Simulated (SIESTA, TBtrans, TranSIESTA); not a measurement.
# 1,6-hexanedithiolate between adatoms on two Au(111) faces, 3 x 3 cell (relaxed at zero bias, lead layers held): electron transport, part 2 of 4

The experiment to be met: conductance 2.6e-4 G₀ ± 2.6e-5 at 300 K (scanning-tunnelling-microscope break junction, peak of the conductance histogram; Charge Transport in Single Au|Alkanedithiol|Au Junctions: Coordination Geometries and Conformational Degrees of Freedom (2008), arxiv:0802.2407). A study of how the conductance of 1,6-hexanedithiolate between adatoms on two Au(111) faces, 3 x 3 cell (relaxed at zero bias, lead layers held) changes with the level of theory. The current runs along the third cell vector; the first and last atoms are layers of the leads.

SIESTA 5.4.2, TBtrans 5.4.2 and TranSIESTA 5.4.2; PBE, numerical atomic orbitals (DZP, SZP on the leads), PseudoDojo norm-conserving files converted to PSML; other levels are named step by step (the session's first sound run).

So far. Step 2 (Relaxing the channel): The path lists 10 of the run's 22 geometries, picked evenly, with step numbers rebuilt afterwards that can be off by one. From the first geometry to the last the energy changes by -0.333 eV. Step 3 (The electrode): SIESTA lists orbital radii in bohr. The longest on the lead's atoms, 6.13 bohr, is 3.24 Å, so two such orbitals overlap up to 6.49 Å; the nearest atoms of layers two apart are 9.78 Å apart.

### 4. Self-consistent junction, 0 V, 94 atoms, case PBE, DZP, SZP on leads, periodic

This step: PBE, numerical atomic orbitals (DZP, SZP on the leads), PseudoDojo norm-conserving files converted to PSML; periodic run of the junction (SIESTA 5.4.2).

System of this step: 1,6-hexanedithiolate between adatoms on two Au(111) faces, 3 x 3 cell as built, then relaxed. The cell holds 94 atoms: 74 Au, 2 S, 12 H and 6 C. Cell: a = 8.846 Å, b = 8.846 Å, c = 32.991 Å, α = 90.0°, β = 90.0°, γ = 60.0°. Regions: left electrode layer, 27 atoms (27 Au); scattering region, 40 atoms (20 Au, 2 S, 12 H and 6 C); right electrode layer, 27 atoms (27 Au). The structure's axis is c.

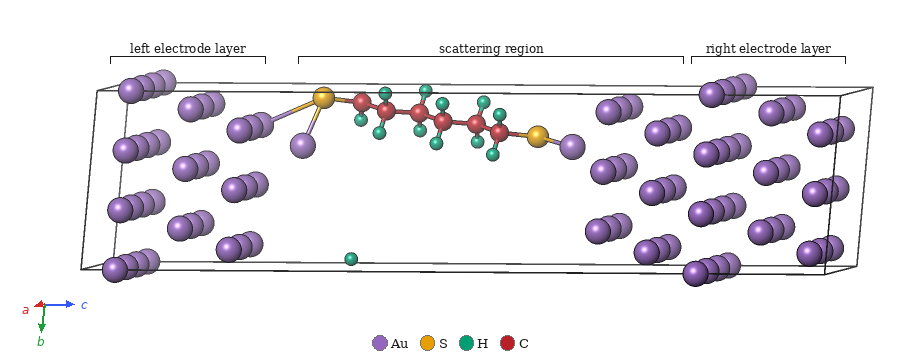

The cell of this step (gold purple, sulfur orange, hydrogen teal, carbon red). Bonds to atoms that aren't drawn are left out. Some periodic images of atoms are drawn too.

The junction runs as a periodic cell, and its Hamiltonian is saved for the transmission.

The input, DEV.fdf:

```
SystemLabel DEV
NumberOfAtoms 94
NumberOfSpecies 4
%block ChemicalSpeciesLabel
  1 79 Au
  2 16 S
  3 1 H
  4 6 C
%endblock ChemicalSpeciesLabel
LatticeConstant 1.0 Ang
%block LatticeVectors
  8.845906 0.000000 0.000000
  4.422953 7.660779 0.000000
  0.000000 0.000000 32.991097
%endblock LatticeVectors
AtomicCoordinatesFormat Ang
%block AtomicCoordinatesAndAtomicSpecies
  0.000000 0.000000 1.203775 1
  1.474318 2.553593 1.203775 1
  2.948635 5.107186 1.203775 1
  2.948635 0.000000 1.203775 1
  4.422953 2.553593 1.203775 1
  5.897271 5.107186 1.203775 1
  5.897271 0.000000 1.203775 1
  7.371588 2.553593 1.203775 1
  8.845906 5.107186 1.203775 1
  1.474318 0.851198 3.611326 1
  2.948635 3.404791 3.611326 1
  4.422953 5.958384 3.611326 1
  4.422953 0.851198 3.611326 1
  5.897271 3.404791 3.611326 1
  7.371588 5.958384 3.611326 1
  7.371588 0.851198 3.611326 1
  8.845906 3.404791 3.611326 1
  10.320223 5.958384 3.611326 1
  2.948635 1.702395 6.018877 1
  4.422953 4.255988 6.018877 1
  5.897271 6.809581 6.018877 1
  5.897271 1.702395 6.018877 1
  7.371588 4.255988 6.018877 1
  8.845906 6.809581 6.018877 1
  8.845906 1.702395 6.018877 1
  10.320223 4.255988 6.018877 1
  11.794541 6.809581 6.018877 1
  4.403829 2.541285 8.105447 1
  3.699434 0.466347 8.925836 2
  1.928525 1.498570 10.285415 3
[... 58 atom lines left out ...]
  5.897271 1.702395 31.787322 1
  7.371588 4.255988 31.787322 1
  8.845906 6.809581 31.787322 1
  8.845906 1.702395 31.787322 1
  10.320223 4.255988 31.787322 1
  11.794541 6.809581 31.787322 1
%endblock AtomicCoordinatesAndAtomicSpecies
XC.Functional GGA
XC.Authors PBE
PAO.BasisSize DZP
PAO.EnergyShift 0.01 Ry
PAO.SplitNorm 0.15
Mesh.Cutoff 300 Ry
ElectronicTemperature 300 K
Spin non-polarized
MaxSCFIterations 200
SCF.MustConverge true
SCF.DM.Tolerance 0.0001
SCF.H.Tolerance 0.001 eV
SCF.Mixer.Method Pulay
SCF.Mixer.Weight 0.05
SCF.Mixer.History 10
WriteMullikenPop 1
%block PAO.BasisSizes
  Au SZP
%endblock PAO.BasisSizes
%block kgrid.MonkhorstPack
  4 0 0 0.0
  0 4 0 0.0
  0 0 2 0.0
%endblock kgrid.MonkhorstPack
%block TS.Elecs
  Left
  Right
%endblock TS.Elecs
%block TS.Elec.Left
  HS ELEC.TSHS
  chemical-potential Left
  semi-inf-direction -A3
  electrode-position 1
  bulk false
  Eta 0.0001 eV
  Out-of-core true
  tbt.Out-of-core false
%endblock TS.Elec.Left
%block TS.Elec.Right
  HS ELEC.TSHS
  chemical-potential Right
  semi-inf-direction +A3
  electrode-position end -1
  bulk false
  Eta 0.0001 eV
  Out-of-core true
  tbt.Out-of-core false
%endblock TS.Elec.Right
%block TS.ChemPots
  Left
  Right
%endblock TS.ChemPots
%block TS.ChemPot.Left
  mu V/2
  contour.eq
    begin
      C-Left
      T-Left
    end
%endblock TS.ChemPot.Left
%block TS.Contour.C-Left
  part circle
  from -130.0 eV + V/2 to -10 kT + V/2
  points 40
  method g-legendre
%endblock TS.Contour.C-Left
%block TS.Contour.T-Left
  part tail
  from prev to inf
  points 10
  method g-fermi
%endblock TS.Contour.T-Left
%block TS.ChemPot.Right
  mu -V/2
  contour.eq
    begin
      C-Right
      T-Right
    end
%endblock TS.ChemPot.Right
%block TS.Contour.C-Right
  part circle
  from -130.0 eV - V/2 to -10 kT - V/2
  points 40
  method g-legendre
%endblock TS.Contour.C-Right
%block TS.Contour.T-Right
  part tail
  from prev to inf
  points 10
  method g-fermi
%endblock TS.Contour.T-Right
TS.Elecs.Neglect.Principal true
TS.Contours.Eq.Pole 2.5 eV
%block TS.Contours.nEq
  neq
%endblock TS.Contours.nEq
%block TS.Contour.nEq.neq
  part line
  from -|V|/2 - 5 kT to |V|/2 + 5 kT
  delta 0.02 eV
  method mid-rule
%endblock TS.Contour.nEq.neq
SaveElectrostaticPotential true
DM.UseSaveDM true
SolutionMethod diagon
TS.HS.Save true
```

Command:

```bash
> OMP_NUM_THREADS=1 mpirun -n 8 siesta DEV.fdf > periodic.scf0.out
```

The log of the run:

```text
[set-up: chosen lines alone; mixer, timer, moment and ruler lines and repeats of a warning are left out throughout]
                           *  WELCOME TO SIESTA  *
reinit: Reading from file DEV.fdf
reinit: System Label: DEV
Semicore shell(s) with  8 electrons included in the valence for Au
# WARNING: This information might be incomplete!
siesta: System type = bulk
initatomlists: Number of atoms, orbitals, and projectors:     94  1126  1994
redata: Spin configuration                          = none
redata: Mesh Cutoff                                 =   300.0000 Ry
redata: Max. number of SCF Iter                     =      200
Total number of electrons:  1454.000000
siesta: k-grid: Number of k-points = 23
Attempting to read DM from file... Failed...
InitMesh: MESH = 80 x 80 x 360 = 2304000
InitMesh: Mesh cutoff (required, used) =   300.000   301.395 Ry
[...]
iscf     Eharris(eV)        E_KS(eV)     FreeEng(eV)     dDmax    Ef(eV) dHmax(eV)
   scf:    1  -298639.021524  -299536.844254  -299536.894534  1.707919  0.303605 63.396191
   scf:    2  -296901.696414  -299166.346506  -299166.443603  0.625779 -0.740987 86.722606
   scf:    3  -299410.254434  -299894.262758  -299894.331669  0.621344 -0.577766 35.405935
   scf:    4  -299802.391720  -299908.778856  -299908.840176  0.049615 -0.908605 34.701077
   scf:    5  -300008.990585  -299989.084337  -299989.166387  0.038741 -1.198226 13.565806
   scf:    6  -300020.716035  -300023.247857  -300023.321583  0.732923 -2.159844 14.364877
   scf:    7  -300022.851456  -300024.846578  -300024.904381  0.395112 -2.426348 17.817327
   scf:    8  -300051.282983  -300044.757766  -300044.849946  0.901564 -2.412075  6.884694
   scf:    9  -299881.110925  -299989.119872  -299989.194424  1.561605 -2.832983 30.981960
   scf:   10  -300052.684317  -300028.572976  -300028.635075  0.625226 -2.768163 25.681996
   scf:   11  -300050.735806  -300054.506974  -300054.574181  1.454112 -2.775693  4.640672
   scf:   12  -300054.965372  -300054.836736  -300054.902436  0.036344 -2.706033  3.993009
   scf:   13  -300055.355384  -300055.204031  -300055.269384  0.028026 -2.653206  2.897983
   scf:   14  -300055.431278  -300055.324212  -300055.389599  0.009582 -2.663588  2.292853
   scf:   15  -300055.567108  -300055.519978  -300055.585681  0.051807 -2.672209  0.511311
   scf:   16  -300055.532152  -300055.527737  -300055.593594  0.004997 -2.664249  0.395213
   scf:   17  -300055.536440  -300055.532828  -300055.598734  0.001771 -2.665717  0.189072
   scf:   18  -300055.527781  -300055.533098  -300055.599124  0.004352 -2.665550  0.206493
   scf:   19  -300055.536363  -300055.534970  -300055.601008  0.002924 -2.661843  0.173897
   scf:   20  -300055.536372  -300055.536435  -300055.602395  0.003903 -2.657922  0.075950
   scf:   21  -300055.536622  -300055.536717  -300055.602687  0.004022 -2.658001  0.040329
   scf:   22  -300055.536682  -300055.536791  -300055.602795  0.002407 -2.656641  0.041315
   scf:   23  -300055.536799  -300055.536865  -300055.602899  0.002308 -2.656319  0.025385
   scf:   24  -300055.536874  -300055.536892  -300055.602955  0.001143 -2.655722  0.011898
   scf:   25  -300055.536899  -300055.536898  -300055.602966  0.000408 -2.655779  0.004216
   scf:   26  -300055.536896  -300055.536897  -300055.602972  0.000069 -2.655720  0.004306
   scf:   27  -300055.536889  -300055.536893  -300055.602978  0.000120 -2.655742  0.002423
   scf:   28  -300055.536887  -300055.536890  -300055.602979  0.000046 -2.655752  0.001260
   scf:   29  -300055.536887  -300055.536889  -300055.602980  0.000036 -2.655794  0.000728
SCF Convergence by DM+H criterion
max |DM_out - DM_in|         :     0.0000361780
max |H_out - H_in|      (eV) :     0.0007283985
SCF cycle converged after 29 iterations
[...]
siesta: E_KS(eV) =          -300055.5369
[...]
Max    0.831695    constrained
[...]
[... cut ...]
[...]
siesta: Final energy (eV):
siesta:  Band Struct. =  -48448.954716
siesta:       Kinetic =   86297.764160
siesta:       Hartree = 1085199.382216
siesta:         Edftu =       0.000000
siesta:       Eso     =       0.000000
siesta:    Ext. field =       0.000000
siesta:         Exch. =  -49900.639170
siesta:         Corr. =   -3097.214984
siesta:     Bulk bias =       0.000000
siesta:   Exch.-corr. =  -52997.854154
siesta:  Ion-electron =-2266905.197238
siesta:       Ion-ion =  848350.368129
siesta:       Ekinion =       0.000000
siesta: D3 dispersion =       0.000000
siesta:         Total = -300055.536889
siesta:         Fermi =      -2.655794
[...]
WARNING: BASIS_ENTHALPY and BASIS_HARRIS_ENTHALPY files are deprecated. They will be removed in future releases.
[...]
dhscf: Vacuum level (max, mean) =    1.877539    1.412008 eV
[...]
Job completed
Job completed
```

Wall time 14 min (8 MPI ranks of Arm Neoverse V2, shared host); peak memory 2.2 GiB.

This step gave:

```yaml
free_energy: -300055.6030 eV
fermi_energy: -2.656 eV
orbitals: 1126
```

This run is periodic; the leads' self-energies come in only at the next step. The largest force on an atom between the electrode layers is 0.94 eV/Å; atoms there that the relaxation held count too.

### 5. Transmission at zero bias, 94 atoms, case PBE, DZP, SZP on leads, periodic

This step: PBE, numerical atomic orbitals (DZP, SZP on the leads), PseudoDojo norm-conserving files converted to PSML; Hamiltonian of the periodic cell between leads' self-energies (TBtrans 5.4.2).

T(E) comes from the Green function of the saved Hamiltonian with both leads attached, energy by energy.

The input, TBT.fdf:

```
TS.Voltage 0 eV
TBT.HS DEV.TSHS
%block TBT.k
  4 0 0 0.0
  0 4 0 0.0
  0 0 1 0.0
%endblock TBT.k
%block TBT.Contour.line
  from -1.02 eV to 1.02 eV
  delta 0.04 eV
  method mid-rule
%endblock TBT.Contour.line
TBT.T.Bulk true
TBT.DOS.Gf true
TBT.T.Eig 3
TBT.Elecs.Eta 0.0001 eV
%include DEV.fdf
```

Command:

```bash
> OMP_NUM_THREADS=1 mpirun -n 8 tbtrans TBT.fdf > periodic.tbt0.out
```

The log of the run:

```text
[set-up: chosen lines alone; mixer, timer, moment and ruler lines and repeats of a warning are left out throughout]
                           *  WELCOME TO TBtrans  *
reinit: Reading from file TBT.fdf
reinit: System Label: DEV
tbt: Number of transport k-points = 10
tbt: Electronic temperature (reference)             =  300.0000 K
tbt: No applied bias
tbt:           >> Electrodes <<
tbt: >> Left
tbt:   Chemical shift                               =    0.000000 eV
tbt:   Electronic temperature                       =  300.000000 K
tbt:   Electrode self-energy imaginary Eta          =  0.1000E-03 eV
tbt: >> Right
tbt:   Chemical shift                               =    0.000000 eV
tbt:   Electronic temperature                       =  300.000000 K
tbt:   Electrode self-energy imaginary Eta          =  0.1000E-03 eV
ts:              >> TBtrans contour <<
 Left principal cell is perfect!
 Right principal cell is perfect!
Region (40): [A]-device
  [ 28 -- 67 ]
  [ 1 -- 27 ]
  [ 28 -- 35 ]
  [ 68 -- 94 ]
  [ 50 -- 67 ]
Region (4): [TRI] device region
tbt: [memory] sum of electrode and sparse: 28.965 MB
tbt: Estimated file size of DEV.TBT.nc: 2.215 MB
[...]
Currents (ensure entire Fermi function window):
Left -> Right, V [V] / I [A]:  0.00000     V /  0.00000     A
Left -> Right, V [V] / P [W]:  0.00000     V /  0.00000     W
```

Run time: 6.1 min. Hardware: 8 MPI ranks; peak memory 0.8 GiB.

Numbers from this step:

* transmission at the Fermi level: 0.003147
* open channels of the lead: 7.685
* conductance: 0.003166 G₀

One spin. The transmission by energy, zero at the Fermi level:

| energy (eV) | transmission |
| --- | --- |
| -1.000 | 0.0188 |
| -0.880 | 0.0321 |
| -0.760 | 0.0414 |
| -0.640 | 0.0254 |
| -0.520 | 0.0121 |
| -0.400 | 0.00638 |
| -0.280 | 0.00390 |
| -0.160 | 0.00320 |
| -0.040 | 0.00418 |
| 0.000 | 0.00315 |
| 0.040 | 0.00240 |
| 0.160 | 0.00133 |
| 0.280 | 0.00132 |
| 0.400 | 0.00443 |
| 0.520 | 0.00154 |
| 0.640 | 8.2e-4 |
| 0.760 | 6.6e-4 |
| 0.880 | 5.8e-4 |
| 1.000 | 5.3e-4 |

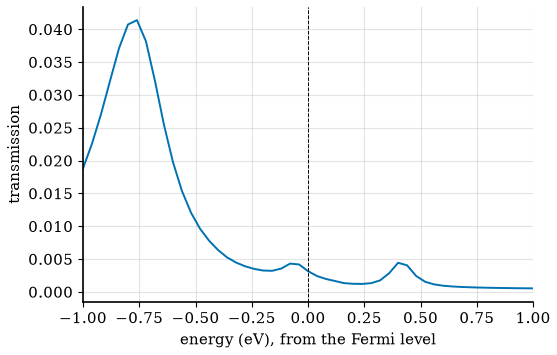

Transmission against energy.

At the mean Fermi level; k in fractions of b1, b2. Transmission by k:

| k1 | k2 | weight | t |
| --- | --- | --- | --- |
| -0.25 | -9.19e-18 | 0.125 | 0.001926 |
| 0 | 0 | 0.0625 | 0.0216 |
| 0.5 | 1.84e-17 | 0.0625 | 0.001981 |
| -0.25 | 0.25 | 0.125 | 0.002379 |
| 0 | 0.25 | 0.125 | 0.001886 |
| 0.25 | 0.25 | 0.125 | 0.001672 |
| 0.5 | 0.25 | 0.125 | 0.001767 |
| -0.25 | 0.5 | 0.125 | 0.001812 |
| 0 | 0.5 | 0.0625 | 0.002211 |
| 0.5 | 0.5 | 0.0625 | 0.001674 |

One spin. Open channels of the lead against energy, zero at the Fermi level:

| energy (eV) | open channels of the lead |
| --- | --- |
| -1.000 | 5.69 |
| -0.920 | 5.69 |
| -0.800 | 5.69 |
| -0.720 | 5.69 |
| -0.600 | 5.81 |
| -0.520 | 5.81 |
| -0.400 | 6.56 |
| -0.320 | 7.68 |
| -0.200 | 7.68 |
| -0.120 | 7.68 |
| 0.000 | 7.69 |
| 0.120 | 7.69 |
| 0.200 | 7.31 |
| 0.320 | 7.31 |
| 0.400 | 7.31 |
| 0.480 | 7.31 |
| 0.600 | 7.31 |
| 0.720 | 7.31 |
| 0.800 | 7.31 |
| 0.880 | 7.31 |
| 1.000 | 7.31 |

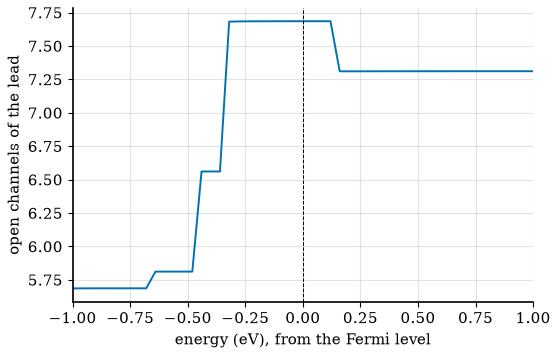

Open channels of the lead, plotted against energy.

Eigenchannel transmission against energy, zero at the Fermi level:

| energy (eV) | channel 1 | channel 2 |
| --- | --- | --- |
| -1.000 | 0.0188 | 6.2e-6 |
| -0.800 | 0.0407 | 9.4e-6 |
| -0.600 | 0.0197 | 2.0e-5 |
| -0.400 | 0.00625 | 1.3e-4 |
| -0.200 | 0.00322 | 3.2e-5 |
| 0.000 | 0.00314 | 6.4e-6 |
| 0.200 | 0.00123 | 2.4e-6 |
| 0.400 | 0.00443 | 9.0e-7 |
| 0.600 | 9.4e-4 | 5.2e-7 |
| 0.800 | 6.2e-4 | 4.3e-7 |
| 1.000 | 5.3e-4 | 4.4e-7 |

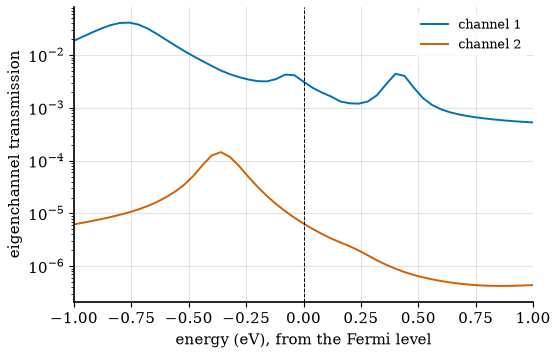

Eigenchannel transmission, plotted against energy.

The conductance is 0.00317 G0. At the Fermi level one eigenchannel carries it, with T = 0.0031 (means over the transverse mesh). A single transverse k-point gives 43 % of T at the Fermi level, so the value hangs on the mesh. By hand: With G0 = 2e²/h = 77.48 µS, G = 0.00317 × 77.48 µS = 0.245 µS, a resistance of 4.08 MΩ a cell.

### 6. The junction at zero bias, 30 atoms, case leads gold chains, as built

This step: PBE, numerical atomic orbitals (DZP), PseudoDojo norm-conserving files converted to PSML; open system by non-equilibrium Green functions (TranSIESTA 5.4.2).

System of this step: 1,6-hexanedithiolate between two Au chains. The cell holds 30 atoms: 10 Au, 2 S, 12 H and 6 C. Cell: a = 13.288 Å, b = 10.483 Å, c = 35.205 Å, α = 90.0°, β = 90.0°, γ = 90.0°. Regions: left electrode layer, 3 atoms (3 Au); scattering region, 24 atoms (4 Au, 2 S, 12 H and 6 C); right electrode layer, 3 atoms (3 Au). Vacuum lies along a and b. The structure's axis is c.

Changed here: leads gold chains, as built. Chains are far cheaper leads than surfaces, but their narrow bands differ. The electrode was run again at this level first.

The input, DEV.fdf:

```
SystemLabel DEV
NumberOfAtoms 30
NumberOfSpecies 4
%block ChemicalSpeciesLabel
  1 79 Au
  2 16 S
  3 1 H
  4 6 C
%endblock ChemicalSpeciesLabel
LatticeConstant 1.0 Ang
%block LatticeVectors
  13.287998 0.000000 0.000000
  0.000000 10.482921 0.000000
  0.000000 0.000000 35.204652
%endblock LatticeVectors
AtomicCoordinatesFormat Ang
%block AtomicCoordinatesAndAtomicSpecies
  6.643999 5.241461 1.300000 1
  6.643999 5.241461 3.900000 1
  6.643999 5.241461 6.500000 1
  6.643999 5.241461 9.100000 1
  6.643999 5.241461 11.700000 1
  4.907048 3.890327 12.524584 2
  3.924648 5.554421 13.945874 3
  4.177743 4.497002 14.072766 4
  3.250000 3.945552 14.255647 3
  6.081649 4.856092 15.037791 3
  5.149780 4.311083 15.234661 4
  5.407512 3.250000 15.343716 3
  4.284065 5.878819 16.444434 3
  4.540098 4.817003 16.544737 4
  3.607347 4.277026 16.748386 3
  6.439179 5.169554 17.512637 3
  5.505632 4.631138 17.716753 4
  5.760056 3.569028 17.818022 3
  4.644993 6.202086 18.916914 3
  4.896662 5.139544 19.026229 4
  3.961456 4.599646 19.221616 3
  6.797884 5.491497 20.009872 3
  5.865179 4.947323 20.189540 4
  6.110173 3.888074 20.317273 3
  5.132073 5.558069 21.733681 2
  6.643999 5.241461 23.504652 1
  6.643999 5.241461 26.104652 1
  6.643999 5.241461 28.704652 1
  6.643999 5.241461 31.304652 1
  6.643999 5.241461 33.904652 1
%endblock AtomicCoordinatesAndAtomicSpecies
XC.Functional GGA
XC.Authors PBE
PAO.BasisSize DZP
PAO.EnergyShift 0.01 Ry
PAO.SplitNorm 0.15
Mesh.Cutoff 300 Ry
ElectronicTemperature 300 K
Spin non-polarized
MaxSCFIterations 200
SCF.MustConverge true
SCF.DM.Tolerance 0.002
SCF.H.Tolerance 0.03 eV
TS.SCF.DM.Tolerance 0.0001
TS.SCF.H.Tolerance 2.205e-04 Ry
SCF.Mixer.Method Pulay
SCF.Mixer.Weight 0.1
SCF.Mixer.History 10
WriteMullikenPop 1
%block kgrid.MonkhorstPack
  1 0 0 0.0
  0 1 0 0.0
  0 0 5 0.0
%endblock kgrid.MonkhorstPack
%block TS.Elecs
  Left
  Right
%endblock TS.Elecs
%block TS.Elec.Left
  HS ELEC.TSHS
  DM-init bulk
  chemical-potential Left
  semi-inf-direction -A3
  electrode-position 1
  bulk true
  Eta 0.0001 eV
  Out-of-core true
  tbt.Out-of-core false
%endblock TS.Elec.Left
%block TS.Elec.Right
  HS ELEC.TSHS
  DM-init bulk
  chemical-potential Right
  semi-inf-direction +A3
  electrode-position end -1
  bulk true
  Eta 0.0001 eV
  Out-of-core true
  tbt.Out-of-core false
%endblock TS.Elec.Right
%block TS.ChemPots
  Left
  Right
%endblock TS.ChemPots
%block TS.ChemPot.Left
  mu V/2
  contour.eq
    begin
      C-Left
      T-Left
    end
%endblock TS.ChemPot.Left
%block TS.Contour.C-Left
  part circle
  from -130.0 eV + V/2 to -10 kT + V/2
  points 40
  method g-legendre
%endblock TS.Contour.C-Left
%block TS.Contour.T-Left
  part tail
  from prev to inf
  points 10
  method g-fermi
%endblock TS.Contour.T-Left
%block TS.ChemPot.Right
  mu -V/2
  contour.eq
    begin
      C-Right
      T-Right
    end
%endblock TS.ChemPot.Right
%block TS.Contour.C-Right
  part circle
  from -130.0 eV - V/2 to -10 kT - V/2
  points 40
  method g-legendre
%endblock TS.Contour.C-Right
%block TS.Contour.T-Right
  part tail
  from prev to inf
  points 10
  method g-fermi
%endblock TS.Contour.T-Right
TS.Elecs.Neglect.Principal true
TS.Contours.Eq.Pole 2.5 eV
%block TS.Contours.nEq
  neq
%endblock TS.Contours.nEq
%block TS.Contour.nEq.neq
  part line
  from -|V|/2 - 5 kT to |V|/2 + 5 kT
  delta 0.02 eV
  method mid-rule
%endblock TS.Contour.nEq.neq
SaveElectrostaticPotential true
DM.UseSaveDM true
SolutionMethod transiesta
TS.Voltage 0 eV
TS.SCF.dQ.Converge false
TS.Contours.nEq.Eta 0.005 eV
```

Command:

```bash
> OMP_NUM_THREADS=1 mpirun -n 8 siesta DEV.fdf > chain.scf0.out
```

The log of the run:

```text
[...]
initatomlists: Number of atoms, orbitals, and projectors:     30   354   394
siesta: k-grid: Number of k-points = 3
ts: Voltage                                         =    0.0000 Volts
Attempting to read DM, EDM from TSDE file... Failed...
Attempting to read DM from file... Failed...
InitMesh: MESH = 144 x 120 x 384 = 6635520
[...]
iscf     Eharris(eV)        E_KS(eV)     FreeEng(eV)     dDmax    Ef(eV) dHmax(eV)
[...]
ts-scf:   13   -49454.738841   -49454.756842   -49454.756842  0.001607 -5.236233  0.002899
[...]
ts-q:   123.455    56.557     0.472    56.557     0.462 -0.540E-01
ts-scf:   16   -49454.755835   -49454.756188   -49454.756188  0.000041 -5.236233  0.000337
[...]
SCF Convergence by DM+H criterion
max |DM_out - DM_in|         :     0.0000407858
max |H_out - H_in|      (eV) :     0.0003367097
     Q(TS) - Q(dev)          :    -0.0540419502
SCF cycle converged after 16 iterations
Total charge                  [Q]  :    237.94596
Excess charge                [dQ]  : -5.40420E-02
siesta:         Total =  -42062.235237
siesta:         Fermi =      -5.236233
dhscf: Vacuum level (max, mean) =    0.089144   -0.173997 eV
Job completed
```

Wall time 37 s (8 MPI ranks); peak memory 2.3 GiB.

The open region is not held to a fixed charge; it ends 0.054 electron under neutrality, which can shift levels.

(Part 2 of 4 ends here.)

[Logs are printed without paths, hosts, clocks, repeated set-up lines and the standing remarks that a program may print on its own settings, such as how far it seeks lower states.]

[Hosts, paths, dates, database ids (printed as entryN), source tags and the programs' standing remarks are cut or masked in the printed files.]

[The hand estimate by Mott's formula is printed only where it lies within 25 % of the full integral.]
